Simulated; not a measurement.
Consider EuSi2Pd2, space group I4/mmm.

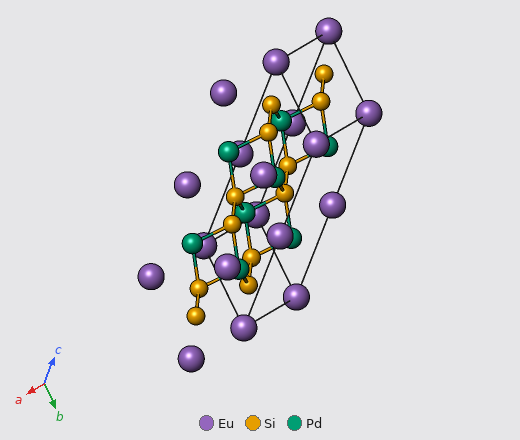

The structure (europium purple, silicon orange, palladium teal). 2×1×1 cells are drawn. Some periodic images of atoms are drawn too.

Symmetry: I4/mmm, No. 139, tetragonal system. The conventional cell has a = 4.237 Å, b = 4.237 Å, c = 9.953 Å, α = 90.00°, β = 90.00°, γ = 90.00°. Nearest to Eu lie 10 Si at 3.23 to 3.77 Å and 8 Pd at 3.27 Å. Nearest to Si lie 1 Si at 2.42 Å and 4 Pd at 2.47 Å and 5 Eu at 3.23 to 3.77 Å. Nearest to Pd lie 4 Si at 2.47 Å and 4 Pd at 3.00 Å and 4 Eu at 3.27 Å. Farther neighbours are not listed.

```xyz
10
Lattice="-2.1184 2.1184 4.9764 2.1184 -2.1184 4.9764 4.2368 4.2368 -9.9528" Properties=species:S:1:pos:R:3 pbc="T T T"
Eu    0.0000    0.0000    0.0000
Eu    2.1184    2.1184   -4.9764
Si    0.0000    0.0000    6.1861
Si    2.1184    2.1184    1.2097
Si    0.0000    0.0000    3.7666
Si    2.1184    2.1184   -1.2097
Pd    2.1184    0.0000    2.4882
Pd    4.2368    2.1184   -2.4882
Pd    0.0000    2.1184    2.4882
Pd    2.1184    4.2368   -2.4882
```

Level of theory: PBEsol with U = 6 eV on Eu f; plane-wave spin-polarised DFT, collinear, default PAW files, self-consistent single point. Run with cutoff 420 eV, 12×12×6 k-mesh, Fermi-Dirac occupations, smearing width 0.05 eV, search for lower states off, initial order antiferro q=(0,0,1/2) +-, supercell matrix ([1, 0, 0], [0, 1, 0], [0, 0, 2]), start orbitals atoms, PAW set soft 2, starting moments 7 -7 0 0 0 0 0 0 0 0 μB. Functional: PBEsol with U = 6 eV on Eu f. The cell is a computed entry of a database, at its computed volume; whether it is the phase that this substance takes at low temperature was not checked, so the results belong to this structure alone. The program's own search for lower states was off in the run that this rests on. The 4f shell is half filled, so it carries no orbital moment to first order.

**Question.** Predict the site moment.

By Hund's rule a half-filled 4f shell holds seven parallel spins, so Eu carries about 7 μB. Opposed moments of equal size cancel, so the cell has no net moment. Symmetry leaves 3 kinds of site among the 10 atoms, and equivalent atoms carry values of equal size. Of the site moment by atom, the largest in size is 6.89 μB, on Eu1.

Site moment by atom:

```tsv
atom	site moment (μB)
Eu1	6.89
Eu2	-6.89
Si3	0.00
Si4	0.00
Si5	0.00
Si6	0.00
Pd7	0.00
Pd8	0.00
Pd9	0.00
Pd10	0.00
```

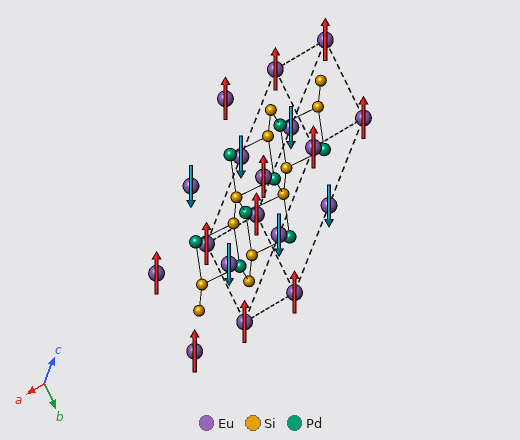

Site moment as arrows, the longest 6.89 μB. Up and down stand for the sign. Arrows give size and sign along the axis of quantisation, drawn up and down the page. The two directions have two colours. 2×1×1 cells are drawn.

The run (SCF, PBEsol+U, spin-polarised, EuSi2Pd2, 10 atoms, k-mesh 12×12×6, cutoff 420 eV) took 78 s on 4 threads of Arm Neoverse V1, shared host.

[Logs and program files are shortened in this print: banners, set-up blocks, solver, clock and traceback lines can be left out without a mark of their own.]

[Logs are printed without paths, hosts, clocks, repeated set-up lines and the standing remarks that a program may print on its own settings, such as how far it seeks lower states.]

[Hosts, paths, dates, database ids (printed as entryN), source tags and the programs' standing remarks are cut or masked in the printed files.]

[Where a cell is said to come from a database of computed structures, the database is the Materials Project.]
